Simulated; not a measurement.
**C₂H₄FN: one molecule under many settings**

Aim: run C₂H₄FN under a spread of inputs, and see what each costs and gives.

The runs use an electronic-structure code, Gaussian basis; the settings change from run to run.

### Step 1. The molecule

An earlier PBE0-D4 in a triple-zeta def2 set relaxation fixed the geometry.

SMILES `N=CCF`, 8 atoms, charge 0, spin multiplicity 1.

Atoms are counted from 1 here; the program's logs count them from 0.

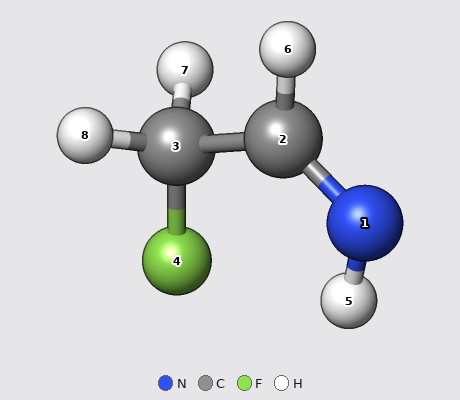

The geometry (nitrogen blue, carbon grey, fluorine green, hydrogen white); atoms are numbered from 1 in the order of the file.

### Step 2. PBEsol/aug-cc-pVTZ

This run has a grid of angular degree 47, the search for lower states set to off.

Input file in.yaml:

```yaml
crystal:
  periodic: [false, false, false]
  atoms:
    - {symbol: N, position_ang: [-1.029576, 1.269751, -0.198809]}
    - {symbol: C, position_ang: [-0.066692, 0.676365, 0.353368]}
    - {symbol: C, position_ang: [0.466683, -0.678102, 0.004764]}
    - {symbol: F, position_ang: [-0.237583, -1.237046, -1.033346]}
    - {symbol: H, position_ang: [-1.417714, 0.688270, -0.945293]}
    - {symbol: H, position_ang: [0.457628, 1.171061, 1.177764]}
    - {symbol: H, position_ang: [0.398552, -1.344118, 0.872980]}
    - {symbol: H, position_ang: [1.520802, -0.603380, -0.287227]}
basis:
  gaussian: {orbitals: aug-cc-pVTZ, final_grid: {core_spheres: 20, valence_spheres: 16, degree: 47}}
hamiltonian: {xc: {name: PBEsol}}
scf: {lower_state_search: off}
output: {forces: true}
```

Launch:

```console
dft run in.yaml --threads 2 --pin off --events-out ev --progress --plain --max-ram 4352MiB
```

What it wrote, cut to the lines that bear on the results:

```text
Functional definition: PBEsol
  name "PBEsol"
  cite "Perdew et al., Phys. Rev. Lett. 100, 136406 (2008) doi:10.1103/PhysRevLett.100.136406"
  cite "Perdew, Burke & Ernzerhof, Phys. Rev. Lett. 77, 3865 (1996) doi:10.1103/PhysRevLett.77.3865"
  parent pbesol
[...]
1061 factors; their error is unknown
[...]
mean field -6317.77537643 eV, -232.1739627417 hartree, gradient 5.0e-6 eV, S^2 0.000000; 0 other end points of the search recorded, 0 dependent functions left out
[...]
reference -6317.77542998 eV, -232.1739647096 hartree; 16, 16 occupied and 260, 260 virtual orbitals, 1061 factors
Total energy: -6317.77542998 eV, -232.1739647096 hartree
Atom 0 at    -1.029576     1.269751    -0.198809 Å, force    -0.377761     0.597314     0.015978 eV/Å
Atom 1 at    -0.066692     0.676365     0.353368 Å, force     0.372674    -0.401259     0.112718 eV/Å
Atom 2 at     0.466683    -0.678102     0.004764 Å, force    -0.137558     0.268677     0.035888 eV/Å
Atom 3 at    -0.237583    -1.237046    -1.033346 Å, force    -0.206382    -0.146881    -0.293328 eV/Å
Atom 4 at    -1.417714     0.688270    -0.945293 Å, force    -0.195783    -0.281283    -0.371041 eV/Å
Atom 5 at     0.457628     1.171061     1.177764 Å, force     0.186604     0.157540     0.277263 eV/Å
Atom 6 at     0.398552    -1.344118     0.872980 Å, force     0.000203    -0.214510     0.296012 eV/Å
Atom 7 at     1.520802    -0.603380    -0.287227 Å, force     0.358004     0.020403    -0.073489 eV/Å
Dipole moment:     0.397970    -0.280691     0.205889 e Å
Checks for a lower state left out: stability, starts, cluster_reference, orbital_swaps, neighbouring_geometries, increment
```

Wall time 4.1 s (2 threads of Arm Neoverse V2, shared host); peak memory 0.32 GiB.

Largest force 0.707 eV/Å, dipole 2.54 D.

### Step 3. B97M-V/def2-SVP

This run has charge +1, multiplicity 2, high accuracy.

Changes to in.yaml since step 2:

```diff
@@ -12,5 +12,7 @@
 basis:
-  gaussian: {orbitals: aug-cc-pVTZ, final_grid: {core_spheres: 20, valence_spheres: 16, degree: 47}}
-hamiltonian: {xc: {name: PBEsol}}
-scf: {lower_state_search: off}
+  gaussian: {orbitals: def2-SVP}
+total_charge: 1
+magnetization: {spin_polarized: true, initial_magnetization: 1}
+hamiltonian: {xc: {name: B97M-V}}
+accuracy: high
 output: {forces: true}
```

Launched as before.

What it wrote, cut to the lines that bear on the results:

```text
Functional definition: B97M-V
  name "B97M-V"
  cite "Mardirossian & Head-Gordon, J. Chem. Phys. 142, 074111 (2015) doi:10.1063/1.4907719"
  cite "Becke, J. Chem. Phys. 107, 8554 (1997) doi:10.1063/1.475007"
  cite "Vydrov & Van Voorhis, J. Chem. Phys. 133, 244103 (2010) doi:10.1063/1.3521275"
  # Of w^i u^j: cxij and so on, Table III.
[...]
  gx(w, u) = cx00 + cx01*u + cx02*u^2 + (cx10 + cx11*u)*w
  gss(w, u) = css00 + css02*u^2 + css10*w + (css32*w^3 + css42*w^4)*u^2
  gos(w, u) = cos00 + cos01*u + cos03*u^3 + cos10*w + cos32*w^3*u^2
[...]
      + integral(e_c_pw_mod_opposite_spin*gos(b97_w_opposite, b97_u_opposite)) + vv10(b, c)
1816 factors; integrals over basis functions are off by at most 3.2e-9 eV
[...]
mean field -6328.52661142 eV, -232.5690633404 hartree, gradient 6.1e-8 eV, S^2 0.759362; 3 other end points of the search recorded, 0 dependent functions left out
[...]
reference -6328.52661543 eV, -232.5690634875 hartree; 16, 15 occupied and 60, 61 virtual orbitals, 1816 factors
Total energy: -6328.52661543 eV, -232.5690634875 hartree
Atom 0 at    -1.029576     1.269751    -0.198809 Å, force     2.160727    -3.304836    -0.024188 eV/Å
Atom 1 at    -0.066692     0.676365     0.353368 Å, force    -0.493687     2.395515     1.062212 eV/Å
Atom 2 at     0.466683    -0.678102     0.004764 Å, force    -0.752258    -1.463525    -1.666247 eV/Å
Atom 3 at    -0.237583    -1.237046    -1.033346 Å, force     0.418721     0.582938     0.777319 eV/Å
Atom 4 at    -1.417714     0.688270    -0.945293 Å, force    -1.654649     1.091726    -0.902657 eV/Å
Atom 5 at     0.457628     1.171061     1.177764 Å, force     0.260259     0.068342     0.292260 eV/Å
Atom 6 at     0.398552    -1.344118     0.872980 Å, force    -0.134791     0.206601     0.401242 eV/Å
Atom 7 at     1.520802    -0.603380    -0.287227 Å, force     0.195678     0.423239     0.060059 eV/Å
Dipole moment:     0.174249     0.472544     0.470577 e Å
```

It took 39 s on 2 threads of Arm Neoverse V2, shared host; peak memory 0.67 GiB.

Largest force 3.949 eV/Å, ⟨S²⟩ 0.759.

### Step 4. B2PLYP/def2-SVPD

Set apart from the defaults: atoms shaken by 0.08 Å, density fitting with cc-pVTZ-jkfit, finite nuclei, the search for lower states set to light.

Input file in.yaml:

```yaml
crystal:
  periodic: [false, false, false]
  atoms:
    - {symbol: N, position_ang: [-0.936217, 1.375391, -0.354955]}
    - {symbol: C, position_ang: [-0.111492, 0.641833, 0.383649]}
    - {symbol: C, position_ang: [0.530205, -0.662645, 0.031827]}
    - {symbol: F, position_ang: [-0.158482, -1.312986, -1.330561]}
    - {symbol: H, position_ang: [-1.395444, 0.727479, -0.868209]}
    - {symbol: H, position_ang: [0.456480, 1.081170, 1.132077]}
    - {symbol: H, position_ang: [0.441895, -1.321247, 0.941854]}
    - {symbol: H, position_ang: [1.430291, -0.640035, -0.366970]}
basis:
  gaussian: {orbitals: def2-SVPD, fitting: {mean_field: cc-pVTZ-jkfit}, nuclear_model: gaussian}
hamiltonian: {xc: {name: B2PLYP}}
scf: {lower_state_search: light}
output: {forces: true}
```

Same command.

What it wrote, cut to the lines that bear on the results:

```text
Functional definition: B2PLYP
  name "B2PLYP"
  cite "Grimme, J. Chem. Phys. 124, 034108 (2006) doi:10.1063/1.2148954"
  cite "Becke, Phys. Rev. A 38, 3098 (1988) doi:10.1103/PhysRevA.38.3098"
  cite "Lee, Yang & Parr, Phys. Rev. B 37, 785 (1988) doi:10.1103/PhysRevB.37.785"
[...]
436 factors; integrals over basis functions are off by at most 3.0e-1 eV
[...]
mean field -6327.40492959 eV, -232.5278422935 hartree, gradient 8.5e-6 eV, S^2 0.000000; 0 other end points of the search recorded, 0 dependent functions left out
4 core orbitals not correlated: weight in the atoms' cores, before any rotation towards them, 1.000 or more for the frozen orbitals, at most 0.000 for the correlated occupied ones
reference -6327.40508265 eV, -232.5278479181 hartree; 12, 12 occupied and 99, 99 virtual orbitals, 436 factors
second order -22.26133443 eV of doubles, -0.00000000 eV of singles
[...]
Total energy: -6333.41564294 eV, -232.7487319349 hartree
Atom 0 at    -0.936217     1.375391    -0.354955 Å, force     3.010944     0.332403     5.296664 eV/Å
Atom 1 at    -0.111492     0.641833     0.383649 Å, force    -1.256535     1.247689    -4.503180 eV/Å
Atom 2 at     0.530205    -0.662645     0.031827 Å, force    -6.895759    -2.070667     0.161281 eV/Å
Atom 3 at    -0.158482    -1.312986    -1.330561 Å, force     0.968765     1.227801     3.454646 eV/Å
Atom 4 at    -1.395444     0.727479    -0.868209 Å, force    -1.895329    -2.556540    -3.510193 eV/Å
Atom 5 at     0.456480     1.081170     1.132077 Å, force     1.110854     1.418542     1.970320 eV/Å
Atom 6 at     0.441895    -1.321247     0.941854 Å, force     0.011498    -0.231081    -1.279962 eV/Å
Atom 7 at     1.430291    -0.640035    -0.366970 Å, force     4.945562     0.631853    -1.589575 eV/Å
Dipole moment:     0.424068    -0.170704     0.523296 e Å
```

It took 4.6 s on 2 threads of Arm Neoverse V2, shared host.

Largest force 7.202 eV/Å, dipole 3.34 D.

### Step 5. CAM-B3LYP/pcseg-2

This run has atoms shaken by 0.15 Å, finite nuclei, a point charge of 2.00 e beside it, D3(BJ) with three-body dispersion.

Input file in.yaml:

```yaml
crystal:
  periodic: [false, false, false]
  atoms:
    - {symbol: N, position_ang: [-0.962832, 1.224871, -0.334069]}
    - {symbol: C, position_ang: [-0.094089, 0.707518, 0.487601]}
    - {symbol: C, position_ang: [0.558356, -0.478208, -0.113542]}
    - {symbol: F, position_ang: [-0.178880, -1.425766, -1.029824]}
    - {symbol: H, position_ang: [-1.331841, 0.609172, -0.916671]}
    - {symbol: H, position_ang: [0.543311, 1.107402, 1.194597]}
    - {symbol: H, position_ang: [0.202318, -1.074356, 0.681585]}
    - {symbol: H, position_ang: [1.713474, -0.784681, -0.367621]}
basis:
  gaussian: {orbitals: pcseg-2, nuclear_model: gaussian, point_charges: [{charge: 2.00, position_ang: [6.102, 0.966, 0.930]}]}
hamiltonian: {xc: {name: CAM-B3LYP}, dispersion: d3bjatm}
output: {forces: true}
```

Same command.

What it wrote, cut to the lines that bear on the results:

```text
Functional definition: CAM-B3LYP
  name "CAM-B3LYP"
  cite "Yanai, Tew & Handy, Chem. Phys. Lett. 393, 51 (2004) doi:10.1016/j.cplett.2004.06.011"
  cite "Iikura, Tsuneda, Yanai & Hirao, J. Chem. Phys. 115, 3540 (2001) doi:10.1063/1.1383587"
  cite "Becke, Phys. Rev. A 38, 3098 (1988) doi:10.1103/PhysRevA.38.3098"
  cite "Lee, Yang & Parr, Phys. Rev. B 37, 785 (1988) doi:10.1103/PhysRevB.37.785"
  cite "Vosko, Wilk & Nusair, Can. J. Phys. 58, 1200 (1980) doi:10.1139/p80-159"
[...]
  # Exact exchange under (alpha + beta erf(omega r))/r, Becke's under what is left of 1/r.
[...]
835 factors; their error is unknown
231 factors; integrals over basis functions are off by at most 1.2e-5 eV
[...]
mean field -6342.15547706 eV, -233.0699149147 hartree, gradient 3.7e-5 eV, S^2 0.000000; 0 other end points of the search recorded, 0 dependent functions left out
[...]
reference -6342.15559862 eV, -233.0699193817 hartree; 16, 16 occupied and 160, 160 virtual orbitals, 835 factors
Total energy: -6342.23700149 eV, -233.0729108821 hartree
Atom 0 at    -0.962832     1.224871    -0.334069 Å, force     1.910916     4.123347     7.572441 eV/Å
Atom 1 at    -0.094089     0.707518     0.487601 Å, force    -1.146711     0.706834    -8.742330 eV/Å
Atom 2 at     0.558356    -0.478208    -0.113542 Å, force     0.911682    -5.886451     0.415766 eV/Å
Atom 3 at    -0.178880    -1.425766    -1.029824 Å, force     0.820377     2.947047    -0.001479 eV/Å
Atom 4 at    -1.331841     0.609172    -0.916671 Å, force    -1.418829    -3.496562    -3.875661 eV/Å
Atom 5 at     0.543311     1.107402     1.194597 Å, force     0.351160     1.640174     1.957321 eV/Å
Atom 6 at     0.202318    -1.074356     0.681585 Å, force     1.339116    -1.706397     1.911192 eV/Å
Atom 7 at     1.713474    -0.784681    -0.367621 Å, force    -2.836577     1.652712     0.783037 eV/Å
Dipole moment:     0.207391    -0.100103     0.289453 e Å
```

Wall time 3.3 s (2 threads of Arm Neoverse V2, shared host); peak memory 0.32 GiB.

Largest force 8.846 eV/Å, dipole 1.78 D.

(Continued in part 2 of 2.)
